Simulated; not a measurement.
# Ga vacancy in Ga₂O₃: how the atoms around it move

A Ga vacancy in Ga₂O₃, a crystal with space group R3̄c: neutral, in a supercell of 79 atoms whose total spin moment was set to 1 μB. The atoms were relaxed with PBE.

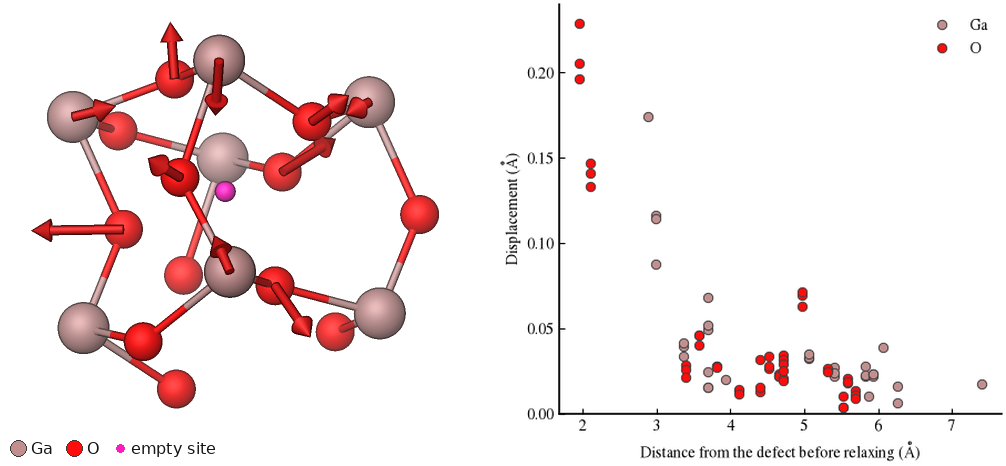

Left: the surroundings of the defect before relaxing, with arrows 7 times as long as the displacements. Right: how far each atom moves.

The nearest neighbours of the empty site are six O. Their distance from it grows from 2.03 to 2.19 Å on average. The largest displacement is 0.23 Å; beyond 5.1 Å, half the shortest distance between a defect and its periodic image, no atom moves by more than 0.04 Å.

Cost of the run (relaxation of atoms, PBE, spin-polarised, Ga31O48, 79 atoms, k-mesh 1×1×1, cutoff 420 eV): 8.5 min of wall time on 4 threads of Arm Neoverse V1, shared host.
